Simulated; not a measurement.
**Run report: Ca, single-point calculation**

System: Ca (P2₁/m, 2 atoms in the cell).
Method: DFT, PBE, all-electron datasets made for the crystal, no spin polarisation.

The structure derives from an entry of the Crystallography Open Database. Figures and captions count atoms from 1; the log counts them from 0 in places.

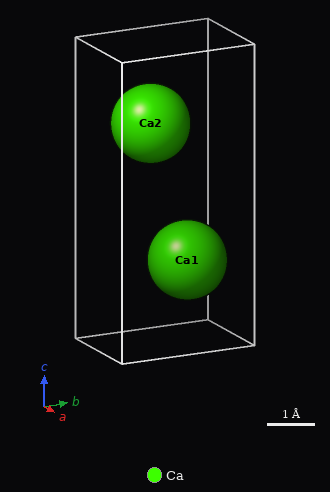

The input geometry (spheres-only view of the cell of the calculation, seen slightly off an axis; atoms are numbered from 1 in the order of the input).

**Summary**

| quantity | value |
| --- | --- |
| outcome | converged |
| space group (tolerance 0.01 Å) | P2₁/m (11) |
| electrons in bands (core shells apart) | 20 |
| free energy | −37028.9385 eV |
| Fermi energy | 4.855 eV |
| pressure | −0.83 GPa |
| largest force (length of the vector) | 0.063 eV/Å |
| hardware | 1 thread of Intel Xeon (Granite Rapids), 64 GiB of memory available, shared host |
| wall time | 8.8 s |
| peak memory | 0.53 GiB |

**Remarks**

Settings chosen away from the usual ones: kpoints.mp_grid.grid = [9, 9, 5]. These settings are looser than, or depart from, a standard set-up, so the numbers are not reference values for this system.

**The input**
```yaml
crystal:
  lattice:
    - [3.9799995206, 0.0, 0.0]
    - [-1.9899997603, 3.4467806919, 0.0]
    - [0.0, 0.0, 6.52]
  atoms:
    - { symbol: Ca, position: [0.3893811924, 0.7076965472, 0.25] }
    - { symbol: Ca, position: [0.6666666667, 0.3333333333, 0.75] }
kpoints:
  mp_grid: { grid: [9, 9, 5] }
scf:
  occupations: { method: fermi_dirac, width: 0.08 }
hamiltonian:
  xc: pbe
  pseudopotentials: { kind: all_electron, datasets: crystal }
output:
  forces: true
  stress: true
  eigenvalues: true
  efg: { contact_densities: true }
```

Command:
```bash
dft run input.yaml --threads 1 --pin off --max-ram 2048MiB --backend cpu --events-out ev --progress --plain --runs-dir out
```

**Log**
```
hamiltonian.pseudopotentials.datasets: crystal makes datasets for this crystal and solves the spheres of its atoms anew in each pass: cutoff 200.0 eV, the density's 800.0 eV; recipe 03e185667282.33, for an error of 0.50 meV an atom under PBE, 1.0 meV for the cell; an energy difference from a run of another recipe may be off by several times the error for the cell, under r2SCAN by more, where some 0.1 meV an atom stays at smaller errors; Ca in spheres of 1.376 Å, 10 of its electrons in bands
band count auto-derived: 15 (N_el = 20.0; filled up to band 10; 14 by the electrons, moments and atoms)
Engine: dft, x86_64-unknown-linux-gnu
Pseudopotentials: kind: all_electron
Pseudopotential: Ca, paw, valence charge 10, recommended cutoff 200 eV (normal), crystal/all_electron/pbe/scalar/gaussian/Ca, Koelling and Harmon's equation, gaussian nucleus
Functional definition: PBE
  parameter kappa = 0.804
  parameter beta = 0.06672455060314922
  exchange = pbe_x(kappa = kappa, mu = beta*pi^2/3)
  correlation = pbe_c(beta = beta)
Crystal: 2 atoms, lattice volume = 89.443 Å³
Basis set: ecut = 200 eV, 573 PW (Γ), exchange–correlation on 40×40×64 points (8 copies of the dense FFT grid, shifted against one another)
Bands: 15, of which v1, the nominal top of the filled ones, is band 10 counted from 1 (9 counted from 0)
Symmetry: 4 space group operations
Space group: P21/m (ITA 11), of the structure as read, at distance tolerance 4.5e-5 Å
k-points: 123 of 405
Non-local potential: Ca, projectors of the file, l = 0: 2, l = 1: 2, l = 2: 2
PAW form: soft (Blöchl's): semilocal exchange-correlation on the pseudo side does not see the compensation charge
PAW one-centre angular grid: Ca, 110 points (default); XC on its mesh's 1969 points in the sphere
Initial density: superposition of atomic densities (neutral atoms: chi_scale 0, normalization atom)
Initial wavefunctions: pseudopotential atomic-orbital guess
Functional: x = pbe(κ = 0.804, μ = 0.2195149727645171), c = pbe(β = 0.06672455060314922)
iter 1 solved again at ethr=2.27e-4 eV; its pass at ethr=1.00e-1 eV (dr2=4.54e-2 eV) is discarded
SCF iter   1: F=—  HF=-37028.910502 eV  |F-HF|=—  |Δ(HF+E_count)|=         —  Δρ=7.82e-3  dr2=4.97e-2  ethr=2.27e-4  ⟨swp⟩=7.8  Hψ=14522  notcnv=0
preconditioner: auto → Kerker (q_TF=auto, 2.126 Å⁻¹)  [metal: Δε(μ)=0.008 eV  Ē_g=2.683 eV  σ=0.080 eV  W_gap=0.02  n_scr=22 (ndim 8)  ℏωp=7.9 eV  f_vac=0.000  D(μ)=2.41/eV (n_scr^D=22)]
SCF iter   2: F=—  HF=-37028.928318 eV  |F-HF|=—  |Δ(HF+E_count)|=   1.78e-2  Δρ=4.86e-3  dr2=2.04e-2  ethr=2.27e-4  ⟨swp⟩=2.0  Hψ=3300  notcnv=0
iter 3 solved again at ethr=5.44e-6 eV; its pass at ethr=1.02e-4 eV (dr2=1.09e-3 eV) is discarded
SCF iter   3: F=—  HF=-37028.937780 eV  |F-HF|=—  |Δ(HF+E_count)|=   9.46e-3  Δρ=9.63e-4  dr2=1.09e-3  ethr=5.44e-6  ⟨swp⟩=3.0  Hψ=8545  notcnv=0
SCF iter   4: F=—  HF=-37028.938367 eV  |F-HF|=—  |Δ(HF+E_count)|=   5.87e-4  Δρ=4.94e-4  dr2=3.39e-4  ethr=5.44e-6  ⟨swp⟩=2.8  Hψ=3516  notcnv=0
SCF iter   5: F=—  HF=-37028.938509 eV  |F-HF|=—  |Δ(HF+E_count)|=   1.42e-4  Δρ=1.14e-4  dr2=2.58e-5  ethr=1.69e-6  ⟨swp⟩=3.0  Hψ=3481  notcnv=0
SCF iter   6: F=—  HF=-37028.938499 eV  |F-HF|=—  |Δ(HF+E_count)|=   9.85e-6  Δρ=3.18e-5  dr2=5.48e-7  ethr=1.29e-7  ⟨swp⟩=4.4  Hψ=5102  notcnv=0
SCF iter   7: F=-37028.938499 eV  HF=-37028.938499 eV  |F-HF|=1.08e-8  |Δ(HF+E_count)|=   3.52e-7  Δρ=5.80e-6  dr2=3.91e-8  ethr=2.74e-9  ⟨swp⟩=4.0  Hψ=4082  notcnv=0
SCF 1 converged in 7 iterations: F = -37028.938501 eV  dr2 = 3.91e-8
  Residual-converged pass: ⟨swp⟩=5.6  Hψ=6342  notcnv=0  max |occ|·‖R‖ = 5.2e-6 eV (tolerance 5.3e-6 eV)  dr2=3.76e-8  dr2_onsite=1.21e-8  max |Δocc| = 9.5e-9
  greatest PAW one-centre occupation: 0.996 electrons in one spin orbital (limit 2), on the Ca atom at site 1 (counted from 0), in its partial waves of l = 0
```

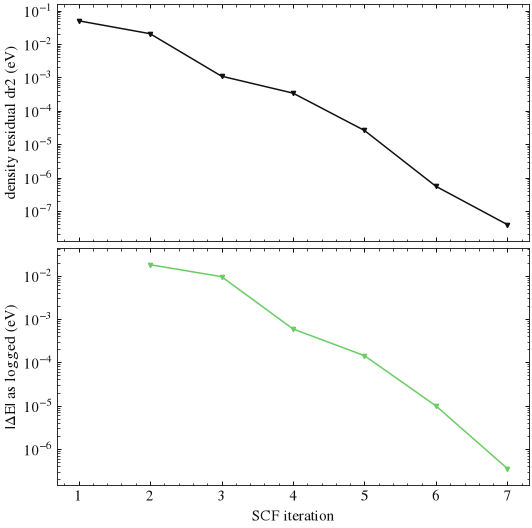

Convergence of the self-consistent field: density residual dr2 and size of the energy change against the SCF iteration. The residual falls at every step.

```
SCF converged after 7 iterations
Free energy (F): -37028.938501 eV
Harris-Foulkes:  -37028.938501 eV  (|F-HF|=1.08e-8)
Internal energy: -37028.884926 eV  (E = F + TS)
E sigma→0 (E₀):  -37028.911713 eV
Entropy (-TS):   -0.053575 eV (-26.787 meV/atom)
Past the cutoff: the bands carry plane waves up to 1.75 times it, of which those up to 1.5 times it add -0.000423 eV an atom, each by itself; the spheres take 0.000393 eV an atom off the energy for waves past 1.75 times it
By the cutoff:   a pressure is off by up to 0.006 GPa (1.2 times the spheres' own share and the shells' term, over an atom's volume, and 0.004 GPa: a bound that held against runs at twice the plane waves)
Past the cutoffs: a stress includes 0.0015 GPa for waves and charges beyond them, in addition to the slope of what the spheres take
In the spheres:  the bands' charges fall short by 4.9e-7 e at most (sound up to 1e-3)
Fermi energy:    4.854927 eV
--- Per-component energies (eV) ---
  E_band       = -354.805777
  E_kinetic    = 180.289205
  E_local      = -1390.058129  (includes V_loc(G=0)·N_el)
  E_nonlocal   = 154.823563
  E_hartree    = 595.047481
  E_xc         = -85.881809
  E_vxc        = -111.315650  (∫ρ·V_xc dr)
  E_paw        = -37412.502637  (= ΣΔE_a)
  E_vpaw       = -2479.541466  (= ΣTr[D̂ρ^β])
  E_ewald      = -1171.496504
  E_smearing   = -0.053575  (= −TS)
  E_closure    = 2100.893904  (closes the sum)
  Σ components = -37028.938501   (vs F -37028.938501, Δ=0.00e0)
  The terms above E_closure are by the made datasets' own strengths, without shells solved beside the bands.
--- Forces (eV/Å), atoms counted from 1 ---
  atom   1  Ca    -0.03755653    -0.05083556    -0.00000000
  atom   2  Ca     0.03755653     0.05083556     0.00000000
  max |Σ_I F_I| component: 6.94e-18 eV/Å
--- Stress (GPa, compression-positive) ---
       -1.115450      -0.234994       0.000000
       -0.234994      -0.670255      -0.000000
        0.000000      -0.000000      -0.703307
  P = ⅓ Tr σ = -0.8297 GPa (-8.297 kbar)
--- PAW observables at the nuclei: V_zz in 10²¹ V/m², potentials from the cell's mean, atoms counted from 1 ---
  atom   1  Ca V_zz =    -0.310590   η = 0.7622   by run symmetry: allowed
            electrostatic potential = -2209.038055 V   contact ρ = 41305.056510 e/Å³
  atom   2  Ca V_zz =    -0.310590   η = 0.7622   by run symmetry: allowed
            electrostatic potential = -2209.038055 V   contact ρ = 41305.056510 e/Å³
--- Band table (eV; the first three rows and the last of 123) ---
  k-point 0: bands = ["-37.3320", "-37.3217", "-18.3592", "-18.2749", "-18.2635", "-18.2544", "-18.2540", "-18.2472", "0.9028", "3.8450", "4.6104", "6.9967", "7.0368", "7.1127", "7.3368"]
  k-point 1: bands = ["-37.3310", "-37.3227", "-18.3487", "-18.2730", "-18.2633", "-18.2573", "-18.2564", "-18.2549", "1.0644", "3.1636", "5.2001", "6.8666", "7.0149", "7.0651", "7.2415"]
  k-point 2: bands = ["-37.3284", "-37.3253", "-18.3211", "-18.2868", "-18.2677", "-18.2614", "-18.2599", "-18.2571", "1.5347", "2.2669", "5.9038", "6.4806", "7.0263", "7.0424", "7.0902"]
  k-point 122: bands = ["-37.3215", "-37.3196", "-18.3458", "-18.3389", "-18.3000", "-18.2910", "-18.2816", "-18.2696", "3.4798", "4.0171", "5.2883", "5.4492", "6.2760", "6.4424", "7.2948"]
  guard bands above this table: 0 of the run's 15 bands, where the rule asks 2: the bands that hold charge and the lowest empty level above them stay in the table. A level can be missing at the table's top as with no guard band: raise scf.n_extra_bands
```
